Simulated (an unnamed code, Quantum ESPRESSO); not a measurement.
# AlN (Fm-3m): converging a phonon run, part 3 of 5

Wanted: convergence of the phonon frequencies of AlN (Fm-3m).

Quantum ESPRESSO 7.5; DFT LDA, scalar-relativistic, plane waves, PseudoDojo norm-conserving pseudopotentials.

So far. Step 6 (Zone-centre analysis): The rule moves no optical mode by more than 0.1 cm⁻¹. Step 7 (Modes along a direction of q (1 0 0)): The field moves one mode, from 484 to 898 cm⁻¹; the others stay. The relaxed cell has a = 4.004 Å (conventional setting).

### Step 11. Zone-centre response, cutoff 42 Ry

It starts from a fresh copy of the ground state of step 10.

The input, ph.in:

```
phonons
&INPUTPH
  prefix = 'x'
  outdir = './tmp'
  fildyn = 's.dyn'
  tr2_ph = 1.0d-18
  epsil  = .true.
/
0.000000000 0.000000000 0.000000000
```

On the command line:

```console
OMP_NUM_THREADS=1 mpirun -n 2 ph.x -nk 2 -in ph.in > ph.out
```

The program printed:

```text
[banners, grids, parts of the stress and lines that vanish by symmetry left out]
[banner, memory and clock lines left out]
Program PHONON v.7.5

[...]
Exchange-correlation= PW
                           (   1   4   0   0   0   0   0)
[...]
kinetic-energy cut-off    =      42.0000  Ry
     charge density cut-off    =     168.0000  Ry
     convergence threshold     =      1.0E-18
[...]
Exchange-correlation= PW
                           (   1   4   0   0   0   0   0)
[...]
q = (   0.0000000   0.0000000   0.0000000 )
     49 Sym.Ops. (with q -> -q+G )
     G cutoff =  243.5732  (   3943 G-vectors)     FFT grid: ( 24, 24, 24)
     number of k points=    29
[...]
Mode symmetry, O_h (m-3m)  point group:
[...]
Dielectric constant
[...]
End of electric fields calculation
          Dielectric constant in cartesian axis
          (       5.040792630      -0.000000000      -0.000000000 )
[...]
Ey  (        0.00000        2.92308       -0.00000 )
      Ez  (        0.00000       -0.00000        2.92308 )
           atom    2  N     Mean Z*:       -2.92840
      Ex  (       -2.92840       -0.00000        0.00000 )
      Ey  (       -0.00000       -2.92840        0.00000 )
      Ez  (        0.00000        0.00000       -2.92840 )
          Effective charges Sum: Mean:       -0.00532
[...]
Effective charges (d Force / dE) in cartesian axis with asr applied:
           atom    1  Al    Mean Z*:        2.92574
[...]
atom    2  N     Mean Z*:       -2.92574
[...]
q = (    0.000000000   0.000000000   0.000000000 )
[...]
freq (    1) =      -0.044817 [THz] =      -1.494932 [cm-1]
     freq (    2) =      -0.044817 [THz] =      -1.494932 [cm-1]
     freq (    3) =      -0.044817 [THz] =      -1.494932 [cm-1]
     freq (    4) =      14.633581 [THz] =     488.123714 [cm-1]
     freq (    5) =      14.633581 [THz] =     488.123714 [cm-1]
     freq (    6) =      14.633581 [THz] =     488.123714 [cm-1]
[...]
Mode symmetry, O_h (m-3m)  point group:
     freq (   1-   3) =         -1.5  [cm-1]   --> T_1u G_15  G_4- I
     freq (   4-   6) =        488.1  [cm-1]   --> T_1u G_15  G_4- I
```

### Step 12. Self-consistent run for the response, cutoff 55 Ry

The input, scf.in:

```
&CONTROL
  calculation = 'scf'
  prefix      = 'x'
  outdir      = './tmp'
  pseudo_dir  = './pseudo'
  tprnfor     = .true.
  tstress     = .true.
/
&SYSTEM
  ibrav       = 2
  celldm(1)   = 7.56554135
  nat         = 2
  ntyp        = 2
  ecutwfc     = 55.0
  occupations = 'fixed'
  nbnd        = 6
/
&ELECTRONS
  conv_thr         = 1.0d-12
  mixing_beta      = 0.7
  electron_maxstep = 100
/
ATOMIC_SPECIES
 Al     26.9815  Al.upf
 N      14.0070  N.upf
ATOMIC_POSITIONS crystal
 Al     0.500000000   0.500000000   0.500000000
 N      0.000000000   0.000000000   0.000000000
K_POINTS automatic
 8 8 8 0 0 0
```

On the command line:

```console
OMP_NUM_THREADS=1 mpirun -n 2 pw.x -nk 2 -in scf.in > scf.out
```

The program printed:

```text
[banners, grids, parts of the stress and lines that vanish by symmetry left out]
[banner, memory and clock lines left out]
Program PWSCF v.7.5

[...]
kinetic-energy cutoff     =      55.0000  Ry
     charge density cutoff     =     220.0000  Ry
     scf convergence threshold =      1.0E-12
[...]
Exchange-correlation= SLA  PW   NOGX NOGC
                           (   1   4   0   0   0   0   0)
[...]
48 Sym. Ops., with inversion, found
[...]
number of k points=    29
[...]
End of self-consistent calculation
[...]
highest occupied, lowest unoccupied level (ev):    11.3391   16.0941
!    total energy              =     -25.66124762 Ry
[...]
convergence has been achieved in  15 iterations
[...]
atom    1 type  1   force =     0.00000000    0.00000000    0.00000000
     atom    2 type  2   force =     0.00000000    0.00000000    0.00000000
     Total force =     0.000000     Total SCF correction =     0.000000
[...]
total   stress  (Ry/bohr**3)                   (kbar)     P=      -96.28
[...]
XML data file, charge density, pseudopotentials, collected wavefunctions
```

### Step 13. Linear response at Γ, cutoff 55 Ry

It starts from a fresh copy of the ground state of step 12.

ph.in is that of step 11.

On the command line:

```console
OMP_NUM_THREADS=1 mpirun -n 2 ph.x -nk 2 -in ph.in > ph.out
```

The program printed:

```text
[banners, grids, parts of the stress and lines that vanish by symmetry left out]
[banner, memory and clock lines left out]
Program PHONON v.7.5

[...]
Exchange-correlation= PW
                           (   1   4   0   0   0   0   0)
[...]
kinetic-energy cut-off    =      55.0000  Ry
     charge density cut-off    =     220.0000  Ry
     convergence threshold     =      1.0E-18
[...]
Exchange-correlation= PW
                           (   1   4   0   0   0   0   0)
[...]
q = (   0.0000000   0.0000000   0.0000000 )
     49 Sym.Ops. (with q -> -q+G )
     G cutoff =  318.9650  (   5961 G-vectors)     FFT grid: ( 25, 25, 25)
     number of k points=    29
[...]
Mode symmetry, O_h (m-3m)  point group:
[...]
Dielectric constant
[...]
End of electric fields calculation
          Dielectric constant in cartesian axis
          (       4.995144009      -0.000000000       0.000000000 )
[...]
Ey  (       -0.00000        2.92522        0.00000 )
      Ez  (       -0.00000        0.00000        2.92522 )
           atom    2  N     Mean Z*:       -2.93527
      Ex  (       -2.93527       -0.00000       -0.00000 )
      Ey  (       -0.00000       -2.93527        0.00000 )
      Ez  (       -0.00000        0.00000       -2.93527 )
          Effective charges Sum: Mean:       -0.01005
[...]
Effective charges (d Force / dE) in cartesian axis with asr applied:
           atom    1  Al    Mean Z*:        2.93024
[...]
atom    2  N     Mean Z*:       -2.93024
[...]
q = (    0.000000000   0.000000000   0.000000000 )
[...]
freq (    1) =       0.036775 [THz] =       1.226670 [cm-1]
     freq (    2) =       0.036775 [THz] =       1.226670 [cm-1]
     freq (    3) =       0.036775 [THz] =       1.226670 [cm-1]
     freq (    4) =      14.442967 [THz] =     481.765538 [cm-1]
     freq (    5) =      14.442967 [THz] =     481.765538 [cm-1]
     freq (    6) =      14.442967 [THz] =     481.765538 [cm-1]
[...]
Mode symmetry, O_h (m-3m)  point group:
     freq (   1-   3) =          1.2  [cm-1]   --> T_1u G_15  G_4- I
     freq (   4-   6) =        481.8  [cm-1]   --> T_1u G_15  G_4- I
```

### Step 14. Self-consistent run for the response, cutoff 67 Ry

Changes to scf.in since step 12:

```diff
@@ -13,3 +13,3 @@
   ntyp        = 2
-  ecutwfc     = 55.0
+  ecutwfc     = 67.0
   occupations = 'fixed'
```

On the command line:

```console
OMP_NUM_THREADS=1 mpirun -n 2 pw.x -nk 2 -in scf.in > scf.out
```

The program printed:

```text
[banners, grids, parts of the stress and lines that vanish by symmetry left out]
[banner, memory and clock lines left out]
Program PWSCF v.7.5

[...]
kinetic-energy cutoff     =      67.0000  Ry
     charge density cutoff     =     268.0000  Ry
     scf convergence threshold =      1.0E-12
[...]
Exchange-correlation= SLA  PW   NOGX NOGC
                           (   1   4   0   0   0   0   0)
[...]
48 Sym. Ops., with inversion, found
[...]
number of k points=    29
[...]
End of self-consistent calculation
[...]
highest occupied, lowest unoccupied level (ev):    11.3257   16.0927
!    total energy              =     -25.67201145 Ry
[...]
convergence has been achieved in  16 iterations
[...]
atom    1 type  1   force =     0.00000000    0.00000000    0.00000000
     atom    2 type  2   force =     0.00000000    0.00000000    0.00000000
     Total force =     0.000000     Total SCF correction =     0.000000
[...]
total   stress  (Ry/bohr**3)                   (kbar)     P=      -16.02
[...]
XML data file, charge density, pseudopotentials, collected wavefunctions
```

### Step 15. Linear response at Γ, cutoff 67 Ry

It starts from a fresh copy of the ground state of step 14.

ph.in is that of step 13.

On the command line:

```console
OMP_NUM_THREADS=1 mpirun -n 2 ph.x -nk 2 -in ph.in > ph.out
```

The program printed:

```text
[banners, grids, parts of the stress and lines that vanish by symmetry left out]
[banner, memory and clock lines left out]
Program PHONON v.7.5

[...]
Exchange-correlation= PW
                           (   1   4   0   0   0   0   0)
[...]
kinetic-energy cut-off    =      67.0000  Ry
     charge density cut-off    =     268.0000  Ry
     convergence threshold     =      1.0E-18
[...]
Exchange-correlation= PW
                           (   1   4   0   0   0   0   0)
[...]
q = (   0.0000000   0.0000000   0.0000000 )
     49 Sym.Ops. (with q -> -q+G )
     G cutoff =  388.5573  (   7991 G-vectors)     FFT grid: ( 27, 27, 27)
     number of k points=    29
[...]
Mode symmetry, O_h (m-3m)  point group:
[...]
Dielectric constant
[...]
End of electric fields calculation
          Dielectric constant in cartesian axis
          (       4.987191022       0.000000000       0.000000000 )
[...]
Ey  (       -0.00000        2.92608        0.00000 )
      Ez  (       -0.00000        0.00000        2.92608 )
           atom    2  N     Mean Z*:       -2.93641
      Ex  (       -2.93641       -0.00000       -0.00000 )
      Ey  (       -0.00000       -2.93641        0.00000 )
      Ez  (       -0.00000        0.00000       -2.93641 )
          Effective charges Sum: Mean:       -0.01033
[...]
Effective charges (d Force / dE) in cartesian axis with asr applied:
           atom    1  Al    Mean Z*:        2.93125
[...]
atom    2  N     Mean Z*:       -2.93125
[...]
q = (    0.000000000   0.000000000   0.000000000 )
[...]
freq (    1) =       0.041324 [THz] =       1.378436 [cm-1]
     freq (    2) =       0.041324 [THz] =       1.378436 [cm-1]
     freq (    3) =       0.041324 [THz] =       1.378436 [cm-1]
     freq (    4) =      14.503738 [THz] =     483.792633 [cm-1]
     freq (    5) =      14.503738 [THz] =     483.792633 [cm-1]
     freq (    6) =      14.503738 [THz] =     483.792633 [cm-1]
[...]
Mode symmetry, O_h (m-3m)  point group:
     freq (   1-   3) =          1.4  [cm-1]   --> T_1u G_15  G_4- I
     freq (   4-   6) =        483.8  [cm-1]   --> T_1u G_15  G_4- I
```

The highest optical mode without the LO-TO term lies at 483.8 cm⁻¹, +2.0 from the run before.

### Step 16. Zone-centre response, cutoff 84 Ry

It starts from a fresh copy of the ground state of step 4.

ph.in is that of step 15.

The program printed:

```text
[banners, grids, parts of the stress and lines that vanish by symmetry left out]
[banner, memory and clock lines left out]
Program PHONON v.7.5

[...]
Exchange-correlation= PW
                           (   1   4   0   0   0   0   0)
[...]
kinetic-energy cut-off    =      84.0000  Ry
     charge density cut-off    =     336.0000  Ry
     convergence threshold     =      1.0E-18
[...]
Exchange-correlation= PW
                           (   1   4   0   0   0   0   0)
[...]
q = (   0.0000000   0.0000000   0.0000000 )
     49 Sym.Ops. (with q -> -q+G )
     G cutoff =  487.1465  (  11191 G-vectors)     FFT grid: ( 32, 32, 32)
     number of k points=    29
[...]
Mode symmetry, O_h (m-3m)  point group:
[...]
Dielectric constant
[...]
End of electric fields calculation
          Dielectric constant in cartesian axis
          (       4.985966811      -0.000000000      -0.000000000 )
[...]
Ey  (       -0.00000        2.92602        0.00000 )
      Ez  (       -0.00000        0.00000        2.92602 )
           atom    2  N     Mean Z*:       -2.93604
      Ex  (       -2.93604       -0.00000       -0.00000 )
      Ey  (       -0.00000       -2.93604        0.00000 )
      Ez  (       -0.00000        0.00000       -2.93604 )
          Effective charges Sum: Mean:       -0.01002
[...]
Effective charges (d Force / dE) in cartesian axis with asr applied:
           atom    1  Al    Mean Z*:        2.93103
[...]
atom    2  N     Mean Z*:       -2.93103
[...]
q = (    0.000000000   0.000000000   0.000000000 )
[...]
freq (    1) =      -0.040697 [THz] =      -1.357503 [cm-1]
     freq (    2) =      -0.040697 [THz] =      -1.357503 [cm-1]
     freq (    3) =      -0.040697 [THz] =      -1.357503 [cm-1]
     freq (    4) =      14.497929 [THz] =     483.598874 [cm-1]
     freq (    5) =      14.497929 [THz] =     483.598874 [cm-1]
     freq (    6) =      14.497929 [THz] =     483.598874 [cm-1]
[...]
Mode symmetry, O_h (m-3m)  point group:
     freq (   1-   3) =         -1.4  [cm-1]   --> T_1u G_15  G_4- I
     freq (   4-   6) =        483.6  [cm-1]   --> T_1u G_15  G_4- I
```

The highest optical mode without the LO-TO term lies at 483.6 cm⁻¹, -0.2 from the run before.

### Step 17. Ground state, cutoff 105 Ry

Changes to scf.in since step 14:

```diff
@@ -13,3 +13,3 @@
   ntyp        = 2
-  ecutwfc     = 67.0
+  ecutwfc     = 105.0
   occupations = 'fixed'
```

On the command line:

```console
OMP_NUM_THREADS=1 mpirun -n 2 pw.x -nk 2 -in scf.in > scf.out
```

The program printed:

```text
[banners, grids, parts of the stress and lines that vanish by symmetry left out]
[banner, memory and clock lines left out]
Program PWSCF v.7.5

[...]
kinetic-energy cutoff     =     105.0000  Ry
     charge density cutoff     =     420.0000  Ry
     scf convergence threshold =      1.0E-12
[...]
Exchange-correlation= SLA  PW   NOGX NOGC
                           (   1   4   0   0   0   0   0)
[...]
48 Sym. Ops., with inversion, found
[...]
number of k points=    29
[...]
End of self-consistent calculation
[...]
highest occupied, lowest unoccupied level (ev):    11.3241   16.0925
!    total energy              =     -25.67329208 Ry
[...]
convergence has been achieved in  16 iterations
[...]
atom    1 type  1   force =     0.00000000    0.00000000    0.00000000
     atom    2 type  2   force =     0.00000000    0.00000000    0.00000000
     Total force =     0.000000     Total SCF correction =     0.000000
[...]
total   stress  (Ry/bohr**3)                   (kbar)     P=       -0.27
[...]
XML data file, charge density, pseudopotentials, collected wavefunctions
```

### Step 18. Linear response at Γ, cutoff 105 Ry

It starts from a fresh copy of the ground state of step 17.

ph.in is that of step 16.

On the command line:

```console
OMP_NUM_THREADS=1 mpirun -n 2 ph.x -nk 2 -in ph.in > ph.out
```

The program printed:

```text
[banners, grids, parts of the stress and lines that vanish by symmetry left out]
[banner, memory and clock lines left out]
Program PHONON v.7.5

[...]
Exchange-correlation= PW
                           (   1   4   0   0   0   0   0)
[...]
kinetic-energy cut-off    =     105.0000  Ry
     charge density cut-off    =     420.0000  Ry
     convergence threshold     =      1.0E-18
[...]
Exchange-correlation= PW
                           (   1   4   0   0   0   0   0)
[...]
q = (   0.0000000   0.0000000   0.0000000 )
     49 Sym.Ops. (with q -> -q+G )
     G cutoff =  608.9331  (  15665 G-vectors)     FFT grid: ( 36, 36, 36)
     number of k points=    29
[...]
Mode symmetry, O_h (m-3m)  point group:
[...]
Dielectric constant
[...]
End of electric fields calculation
          Dielectric constant in cartesian axis
          (       4.985983231      -0.000000000      -0.000000000 )
[...]
Ey  (        0.00000        2.92600       -0.00000 )
      Ez  (       -0.00000       -0.00000        2.92600 )
           atom    2  N     Mean Z*:       -2.93603
      Ex  (       -2.93603        0.00000        0.00000 )
      Ey  (        0.00000       -2.93603       -0.00000 )
      Ez  (        0.00000       -0.00000       -2.93603 )
          Effective charges Sum: Mean:       -0.01003
[...]
Effective charges (d Force / dE) in cartesian axis with asr applied:
           atom    1  Al    Mean Z*:        2.93102
[...]
atom    2  N     Mean Z*:       -2.93102
[...]
q = (    0.000000000   0.000000000   0.000000000 )
[...]
freq (    1) =      -0.027543 [THz] =      -0.918741 [cm-1]
     freq (    2) =      -0.027543 [THz] =      -0.918741 [cm-1]
     freq (    3) =      -0.027543 [THz] =      -0.918741 [cm-1]
     freq (    4) =      14.496146 [THz] =     483.539377 [cm-1]
     freq (    5) =      14.496146 [THz] =     483.539377 [cm-1]
     freq (    6) =      14.496146 [THz] =     483.539377 [cm-1]
[...]
Mode symmetry, O_h (m-3m)  point group:
     freq (   1-   3) =         -0.9  [cm-1]   --> T_1u G_15  G_4- I
     freq (   4-   6) =        483.5  [cm-1]   --> T_1u G_15  G_4- I
```

The highest optical mode without the LO-TO term lies at 483.5 cm⁻¹, -0.1 from the run before.

### Step 19. The series together: ecutwfc

No sum rule. Series, by row:

```csv
ecutwfc (Ry),mode 1 (cm⁻¹),mode 2 (cm⁻¹),mode 3 (cm⁻¹),mode 4 (cm⁻¹),mode 5 (cm⁻¹),mode 6 (cm⁻¹),mean ε∞,pressure (GPa)
29,-10.94,-10.94,-10.94,530.9,530.9,530.9,5.243,-86.62
42,-1.49,-1.49,-1.49,488.1,488.1,488.1,5.041,-36.61
55,1.23,1.23,1.23,481.8,481.8,481.8,4.995,-9.63
67,1.38,1.38,1.38,483.8,483.8,483.8,4.987,-1.6
84,-1.36,-1.36,-1.36,483.6,483.6,483.6,4.986,-0.01
105,-0.92,-0.92,-0.92,483.5,483.5,483.5,4.986,-0.03
```

Shifts of the modes along the series. Frequency less that of the tightest run, optical mode 1 against ecutwfc:

```csv
ecutwfc (Ry),"frequency less that of the tightest run, optical mode 1 (cm⁻¹)"
29.0,47.4
42.0,4.58
55.0,-1.77
67.0,0.25
84.0,0.06
105.0,0
```

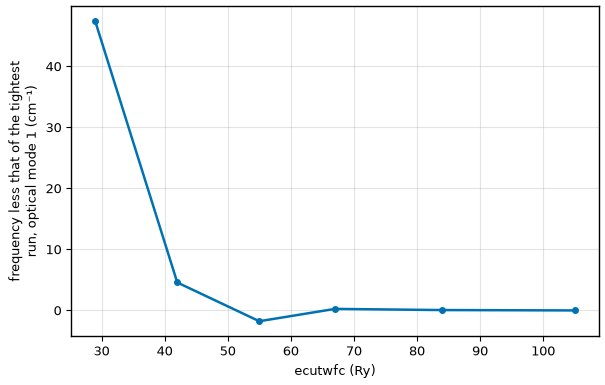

Frequency less that of the tightest run, optical mode 1 against ecutwfc.

The optical modes lie up to 47.4 cm⁻¹ from the reference run of the series, and 0.06 cm⁻¹ in the run next to it. These are the frequencies of ph.x before the sum rule.

### Step 20. Zone-centre response, tr2_ph 1e-08

tr2_ph bounds the squared change of the induced potential; errors in the frequencies go with its root.

It starts from a fresh copy of the ground state of step 4.

Changes to ph.in since step 18:

```diff
@@ -5,3 +5,3 @@
   fildyn = 's.dyn'
-  tr2_ph = 1.0d-18
+  tr2_ph = 1.0d-08
   epsil  = .true.
```

The program printed:

```text
[banners, grids, parts of the stress and lines that vanish by symmetry left out]
[banner, memory and clock lines left out]
Program PHONON v.7.5

[...]
Exchange-correlation= PW
                           (   1   4   0   0   0   0   0)
[...]
kinetic-energy cut-off    =      84.0000  Ry
     charge density cut-off    =     336.0000  Ry
     convergence threshold     =      1.0E-08
[...]
Exchange-correlation= PW
                           (   1   4   0   0   0   0   0)
[...]
q = (   0.0000000   0.0000000   0.0000000 )
     49 Sym.Ops. (with q -> -q+G )
     G cutoff =  487.1465  (  11191 G-vectors)     FFT grid: ( 32, 32, 32)
     number of k points=    29
[...]
Mode symmetry, O_h (m-3m)  point group:
[...]
Dielectric constant
[...]
End of electric fields calculation
          Dielectric constant in cartesian axis
          (       5.007489972       0.000000000       0.000000000 )
[...]
Ey  (        0.00000        2.92043        0.00000 )
      Ez  (        0.00000       -0.00000        2.92043 )
           atom    2  N     Mean Z*:       -2.85103
      Ex  (       -2.85103        0.00000       -0.00000 )
      Ey  (        0.00000       -2.85103        0.00000 )
      Ez  (       -0.00000       -0.00000       -2.85103 )
          Effective charges Sum: Mean:        0.06941
[...]
Effective charges (d Force / dE) in cartesian axis with asr applied:
           atom    1  Al    Mean Z*:        2.88573
[...]
atom    2  N     Mean Z*:       -2.88573
[...]
q = (    0.000000000   0.000000000   0.000000000 )
[...]
freq (    1) =       6.895530 [THz] =     230.010106 [cm-1]
     freq (    2) =       6.895530 [THz] =     230.010106 [cm-1]
     freq (    3) =       6.895530 [THz] =     230.010106 [cm-1]
     freq (    4) =      24.552693 [THz] =     818.989681 [cm-1]
     freq (    5) =      24.552693 [THz] =     818.989681 [cm-1]
     freq (    6) =      24.552693 [THz] =     818.989681 [cm-1]
[...]
Mode symmetry, O_h (m-3m)  point group:
     freq (   1-   3) =        230.0  [cm-1]   --> T_1u G_15  G_4- I
     freq (   4-   6) =        819.0  [cm-1]   --> T_1u G_15  G_4- I
```

(Part 3 of 5 ends here.)

[Host names and launcher messages were left out of these logs when they were recorded.]

[Logs are printed without paths, hosts, clocks, repeated set-up lines and the standing remarks that a program may print on its own settings, such as how far it seeks lower states.]

[Hosts, paths, dates, database ids (printed as entryN), source tags and the programs' standing remarks are cut or masked in the printed files.]
